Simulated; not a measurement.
# C₂H₆BiF: a short trajectory

What does C₂H₆BiF do in its first 15 fs at constant energy, with the temperature set to 700 K?

The runs use an electronic-structure code, Gaussian basis; BLYP/def2-SVP with D3(BJ) with three-body dispersion.

## 1. The relaxed structure

An earlier PBE0-D4 in a triple-zeta def2 set relaxation fixed the geometry. Bi takes the def2 core potential; no spin-orbit term is included.

10 atoms, charge 0, spin multiplicity 1.

Atoms are counted from 1 here; the program's logs count them from 0.

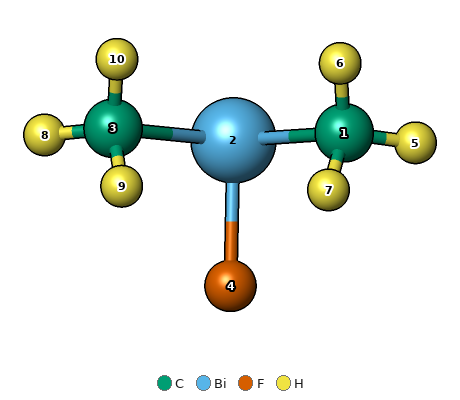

The geometry (carbon teal, bismuth blue, fluorine orange, hydrogen yellow); atoms are numbered from 1 in the order of the file.

## 2. The run

The input, in.yaml:

```yaml
crystal:
  periodic: [false, false, false]
  atoms:
    - {symbol: C, position_ang: [-0.759681, 1.282021, -0.659472]}
    - {symbol: Bi, position_ang: [-1.158944, -0.710492, 0.278446]}
    - {symbol: C, position_ang: [0.954476, -0.904645, 0.989125]}
    - {symbol: F, position_ang: [-0.771866, -1.709508, -1.448989]}
    - {symbol: H, position_ang: [-1.644021, 1.631943, -1.190628]}
    - {symbol: H, position_ang: [-0.484137, 2.002347, 0.113171]}
    - {symbol: H, position_ang: [0.067256, 1.150591, -1.356983]}
    - {symbol: H, position_ang: [1.105332, -1.874200, 1.462287]}
    - {symbol: H, position_ang: [1.598131, -0.811694, 0.114606]}
    - {symbol: H, position_ang: [1.176652, -0.107663, 1.701337]}
basis:
  gaussian: {orbitals: def2-SVP}
hamiltonian: {xc: {name: BLYP}, dispersion: d3bjatm}
md: {timestep: 0.5 fs, n_steps: 30, ensemble: nve, temperature: 700, initial_velocities: maxwell_boltzmann, seed: 973}
```

Run with:

```console
$ dft run in.yaml --threads 4 --pin off --events-out ev --progress --plain --max-ram 10444MiB
```

Standard output:

```text
Functional definition: BLYP
  name "BLYP"
  cite "Becke, Phys. Rev. A 38, 3098 (1988) doi:10.1103/PhysRevA.38.3098"
  cite "Lee, Yang & Parr, Phys. Rev. B 37, 785 (1988) doi:10.1103/PhysRevB.37.785"
  parameter beta = 0.0042
  parameter a = 0.04918
  parameter b = 0.132
  parameter c = 0.2533
  parameter d = 0.349
  exchange = b88_x(beta = beta)
  correlation = lyp_c(a = a, b = b, c = c, d = d)
1088 factors; their error is unknown
mean field evaluation 1: about -10702.8931 eV, gradient 9.0e1 eV
mean field evaluation 2: about -10639.5560 eV, gradient 1.7e2 eV
mean field evaluation 4: about -10721.6210 eV, gradient 2.7e1 eV
mean field evaluation 8: about -10723.0757 eV, gradient 2.3e-1 eV
mean field evaluation 16: about -10723.0271 eV, gradient 2.6e-4 eV
mean field -10723.02711448 eV, -394.0639781285 hartree, gradient 7.2e-5 eV, S^2 0.000000; 0 other end points of the search recorded, 0 dependent functions left out
the calculation of the forces begins
reference -10723.02742147 eV, -394.0639894099 hartree; 25, 25 occupied and 73, 73 virtual orbitals, 1088 factors
md step     0: t =     0.00 fs  T =   700.0 K  F+E_penalty+E_count = -10723.47788242 eV  E_kin = 0.723856 eV  conserved = -10722.75402642 eV  (28 SCF iters)
these checks for a lower state are left out or cut short: starts, cluster_reference, orbital_swaps, neighbouring_geometries, increment
1088 factors; their error is unknown
mean field -10723.01791774 eV, -394.0636401544 hartree, gradient 2.4e-5 eV, S^2 0.000000; 0 other end points of the search recorded, 0 dependent functions left out
the calculation of the forces begins
reference -10723.01822462 eV, -394.0636514322 hartree; 25, 25 occupied and 73, 73 virtual orbitals, 1088 factors
md step     1: t =     0.50 fs  T =   691.5 K  F+E_penalty+E_count = -10723.46914892 eV  E_kin = 0.715090 eV  conserved = -10722.75405899 eV  (30 SCF iters)
these checks for a lower state are left out or cut short: starts, cluster_reference, orbital_swaps, neighbouring_geometries, increment
1088 factors; their error is unknown
mean field evaluation 32: about -10722.9831 eV, gradient 2.4e-5 eV
mean field -10722.98309273 eV, -394.0623603587 hartree, gradient 2.4e-5 eV, S^2 0.000000; 0 other end points of the search recorded, 0 dependent functions left out
the calculation of the forces begins
reference -10722.98339938 eV, -394.0623716279 hartree; 25, 25 occupied and 73, 73 virtual orbitals, 1088 factors
md step     2: t =     1.00 fs  T =   658.6 K  F+E_penalty+E_count = -10723.43472883 eV  E_kin = 0.680995 eV  conserved = -10722.75373386 eV  (30 SCF iters)
[... from here on, the SCF cycles and remarks between the steps are left out ...]
md step     3: t =     1.50 fs  T =   605.5 K  F+E_penalty+E_count = -10723.37931597 eV  E_kin = 0.626106 eV  conserved = -10722.75320952 eV  (31 SCF iters)
md step     4: t =     2.00 fs  T =   539.9 K  F+E_penalty+E_count = -10723.31090063 eV  E_kin = 0.558262 eV  conserved = -10722.75263841 eV  (31 SCF iters)
md step     5: t =     2.50 fs  T =   470.3 K  F+E_penalty+E_count = -10723.23840374 eV  E_kin = 0.486280 eV  conserved = -10722.75212389 eV  (32 SCF iters)
md step     6: t =     3.00 fs  T =   404.5 K  F+E_penalty+E_count = -10723.16998998 eV  E_kin = 0.418270 eV  conserved = -10722.75172033 eV  (32 SCF iters)
md step     7: t =     3.50 fs  T =   348.8 K  F+E_penalty+E_count = -10723.11211305 eV  E_kin = 0.360658 eV  conserved = -10722.75145462 eV  (32 SCF iters)
md step     8: t =     4.00 fs  T =   307.2 K  F+E_penalty+E_count = -10723.06901312 eV  E_kin = 0.317668 eV  conserved = -10722.75134549 eV  (32 SCF iters)
md step     9: t =     4.50 fs  T =   281.4 K  F+E_penalty+E_count = -10723.04239233 eV  E_kin = 0.290983 eV  conserved = -10722.75140965 eV  (32 SCF iters)
md step    10: t =     5.00 fs  T =   270.3 K  F+E_penalty+E_count = -10723.03118423 eV  E_kin = 0.279533 eV  conserved = -10722.75165149 eV  (31 SCF iters)
md step    11: t =     5.50 fs  T =   270.3 K  F+E_penalty+E_count = -10723.03156216 eV  E_kin = 0.279519 eV  conserved = -10722.75204320 eV  (32 SCF iters)
md step    12: t =     6.00 fs  T =   275.6 K  F+E_penalty+E_count = -10723.03747763 eV  E_kin = 0.284974 eV  conserved = -10722.75250406 eV  (31 SCF iters)
md step    13: t =     6.50 fs  T =   279.6 K  F+E_penalty+E_count = -10723.04201368 eV  E_kin = 0.289120 eV  conserved = -10722.75289393 eV  (31 SCF iters)
md step    14: t =     7.00 fs  T =   277.1 K  F+E_penalty+E_count = -10723.03959882 eV  E_kin = 0.286558 eV  conserved = -10722.75304081 eV  (31 SCF iters)
md step    15: t =     7.50 fs  T =   266.7 K  F+E_penalty+E_count = -10723.02859565 eV  E_kin = 0.275778 eV  conserved = -10722.75281758 eV  (31 SCF iters)
md step    16: t =     8.00 fs  T =   252.2 K  F+E_penalty+E_count = -10723.01307309 eV  E_kin = 0.260825 eV  conserved = -10722.75224857 eV  (31 SCF iters)
md step    17: t =     8.50 fs  T =   242.4 K  F+E_penalty+E_count = -10723.00221243 eV  E_kin = 0.250642 eV  conserved = -10722.75157056 eV  (30 SCF iters)
md step    18: t =     9.00 fs  T =   247.0 K  F+E_penalty+E_count = -10723.00657404 eV  E_kin = 0.255422 eV  conserved = -10722.75115215 eV  (30 SCF iters)
md step    19: t =     9.50 fs  T =   272.0 K  F+E_penalty+E_count = -10723.03253760 eV  E_kin = 0.281266 eV  conserved = -10722.75127194 eV  (31 SCF iters)
md step    20: t =    10.00 fs  T =   315.5 K  F+E_penalty+E_count = -10723.07818187 eV  E_kin = 0.326264 eV  conserved = -10722.75191758 eV  (30 SCF iters)
md step    21: t =    10.50 fs  T =   368.1 K  F+E_penalty+E_count = -10723.13347731 eV  E_kin = 0.380685 eV  conserved = -10722.75279277 eV  (30 SCF iters)
md step    22: t =    11.00 fs  T =   417.0 K  F+E_penalty+E_count = -10723.18468892 eV  E_kin = 0.431164 eV  conserved = -10722.75352475 eV  (31 SCF iters)
md step    23: t =    11.50 fs  T =   450.8 K  F+E_penalty+E_count = -10723.22001985 eV  E_kin = 0.466141 eV  conserved = -10722.75387916 eV  (31 SCF iters)
md step    24: t =    12.00 fs  T =   463.7 K  F+E_penalty+E_count = -10723.23332239 eV  E_kin = 0.479493 eV  conserved = -10722.75382963 eV  (31 SCF iters)
md step    25: t =    12.50 fs  T =   455.7 K  F+E_penalty+E_count = -10723.22472711 eV  E_kin = 0.471236 eV  conserved = -10722.75349098 eV  (30 SCF iters)
md step    26: t =    13.00 fs  T =   431.3 K  F+E_penalty+E_count = -10723.19905976 eV  E_kin = 0.446046 eV  conserved = -10722.75301334 eV  (31 SCF iters)
md step    27: t =    13.50 fs  T =   397.5 K  F+E_penalty+E_count = -10723.16357693 eV  E_kin = 0.411062 eV  conserved = -10722.75251513 eV  (32 SCF iters)
md step    28: t =    14.00 fs  T =   361.7 K  F+E_penalty+E_count = -10723.12607094 eV  E_kin = 0.374002 eV  conserved = -10722.75206881 eV  (31 SCF iters)
md step    29: t =    14.50 fs  T =   330.6 K  F+E_penalty+E_count = -10723.09362839 eV  E_kin = 0.341911 eV  conserved = -10722.75171780 eV  (32 SCF iters)
these checks for a lower state are left out or cut short: starts, cluster_reference, orbital_swaps, neighbouring_geometries, increment
1088 factors; their error is unknown
mean field -10722.61720660 eV, -394.0489142916 hartree, gradient 1.0e-5 eV, S^2 0.000000; 0 other end points of the search recorded, 0 dependent functions left out
the calculation of the forces begins
reference -10722.61751064 eV, -394.0489254650 hartree; 25, 25 occupied and 73, 73 virtual orbitals, 1088 factors
1088 factors; their error is unknown
mean field evaluation 256: about -10722.5970 eV, gradient 4.4e0 eV
mean field -10722.61720660 eV, -394.0489142916 hartree, gradient 1.1e-5 eV, S^2 0.000000; 1 other end points of the search recorded, 0 dependent functions left out
the calculation of the forces begins
reference -10722.61751064 eV, -394.0489254650 hartree; 25, 25 occupied and 73, 73 virtual orbitals, 1088 factors
md step    30: t =    15.00 fs  T =   309.8 K  F+E_penalty+E_count = -10723.07184472 eV  E_kin = 0.320348 eV  conserved = -10722.75149654 eV  (30 SCF iters)
Total energy: -10723.07214877 eV, -394.0656331079 hartree
Atom 0 at    -0.721609     1.332975    -0.672215 Å, force     1.137766     1.166560     0.386686 eV/Å
Atom 1 at    -1.153225    -0.718420     0.278956 Å, force    -2.936395     0.830730     0.344987 eV/Å
Atom 2 at     0.860751    -0.838514     0.967400 Å, force     2.036035    -0.478676     1.521039 eV/Å
Atom 3 at    -0.795189    -1.722249    -1.443151 Å, force     0.324651    -0.667134    -1.045887 eV/Å
Atom 4 at    -1.653401     1.903225    -0.963223 Å, force     0.679350    -0.535143    -0.225777 eV/Å
Atom 5 at    -0.224180     1.968052     0.180078 Å, force    -0.492817    -0.887973    -1.272924 eV/Å
Atom 6 at     0.052085     1.135411    -1.525833 Å, force    -1.297890     0.479215     1.088243 eV/Å
Atom 7 at     0.971657    -1.830249     1.509282 Å, force     0.462230     0.506869    -0.957386 eV/Å
Atom 8 at     1.490354    -0.603217     0.084275 Å, force     0.286568    -0.653424     0.256215 eV/Å
Atom 9 at     1.099768    -0.093245     1.754161 Å, force    -0.199497     0.238975    -0.095195 eV/Å
Dipole moment:    -0.049830     0.256228     0.566129 e Å
```

Run time: 16 s. Hardware: 4 threads of Intel Xeon 6975P-C, shared host.

## 3. Frames and traces

Every 2 steps, with energies from the start:

| time (fs) | T (K) | potential (meV) | conserved (meV) | C1–H6 (Å) |
| --- | --- | --- | --- | --- |
| 0.0 | 700 | 0.0 | 0.00 | 1.092 |
| 1.0 | 659 | 43.2 | 0.29 | 1.125 |
| 2.0 | 540 | 167.0 | 1.39 | 1.155 |
| 3.0 | 404 | 307.9 | 2.31 | 1.172 |
| 4.0 | 307 | 408.9 | 2.68 | 1.174 |
| 5.0 | 270 | 446.7 | 2.38 | 1.159 |
| 6.0 | 276 | 440.4 | 1.52 | 1.131 |
| 7.0 | 277 | 438.3 | 0.99 | 1.097 |
| 8.0 | 252 | 464.8 | 1.78 | 1.067 |
| 9.0 | 247 | 471.3 | 2.87 | 1.052 |
| 10.0 | 316 | 399.7 | 2.11 | 1.057 |
| 11.0 | 417 | 293.2 | 0.50 | 1.081 |
| 12.0 | 464 | 244.6 | 0.20 | 1.114 |
| 13.0 | 431 | 278.8 | 1.01 | 1.145 |
| 14.0 | 362 | 351.8 | 1.96 | 1.167 |
| 15.0 | 310 | 406.0 | 2.53 | 1.174 |

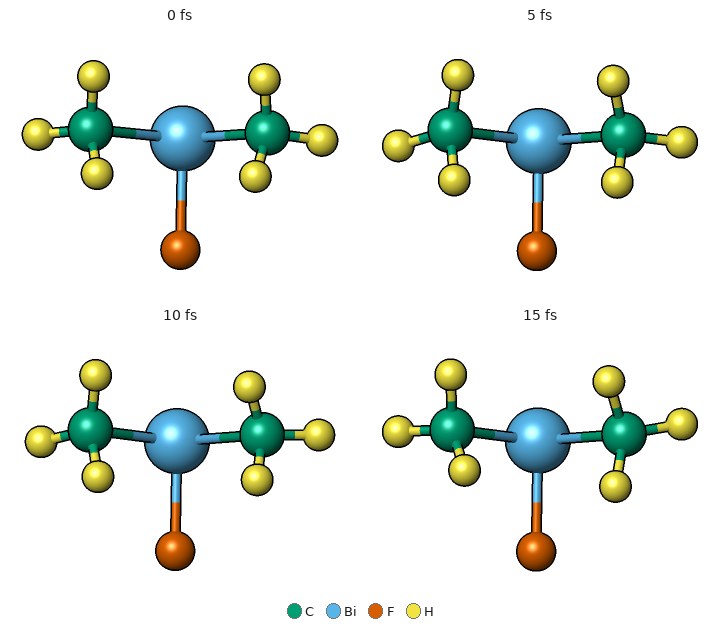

Four frames; sticks are those of the first frame.

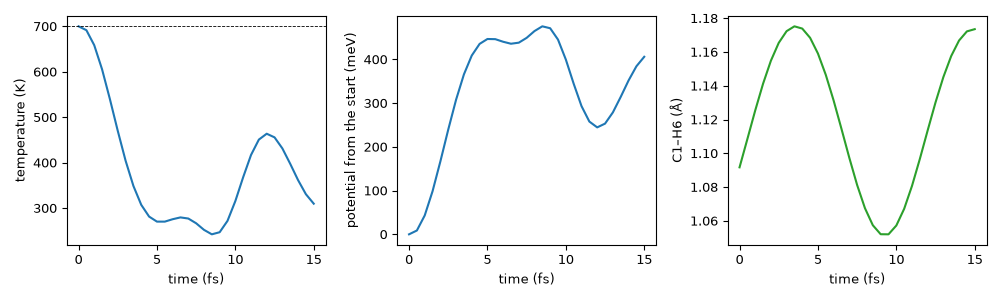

Temperature (the set value dashed), potential energy and the bond that swings most.

Positions (Å) and forces (eV/Å) at 15.0 fs:

```xyz
10

C    -0.722    1.333   -0.672    1.138    1.167    0.387
Bi   -1.153   -0.718    0.279   -2.936    0.831    0.345
C     0.861   -0.839    0.967    2.036   -0.479    1.521
F    -0.795   -1.722   -1.443    0.325   -0.667   -1.046
H    -1.653    1.903   -0.963    0.679   -0.535   -0.226
H    -0.224    1.968    0.180   -0.493   -0.888   -1.273
H     0.052    1.135   -1.526   -1.298    0.479    1.088
H     0.972   -1.830    1.509    0.462    0.507   -0.957
H     1.490   -0.603    0.084    0.287   -0.653    0.256
H     1.100   -0.093    1.754   -0.199    0.239   -0.095
```

## 4. Summary of results

| quantity | value |
| --- | --- |
| length | 30 steps of 0.5 fs |
| temperature, first and last frame | 700, 310 K |
| temperature, second half | mean 349 K, from 242 to 464 K |
| swing of the potential | 476 meV |
| largest change of the conserved energy | 2.87 meV |
| range of C1–H6 | 1.052 to 1.175 Å |

**Reading.** The temperature starts at 700 K and ranges from 242 to 700 K; in so small a system it swings widely. The conserved energy moves by 2.87 meV, 0.6 % of the potential's swing, so the step is short enough for this stretch. C1–H6 swings as far as any bond, by 0.12 Å; no bond breaks. A run of 15 fs gives no averages.
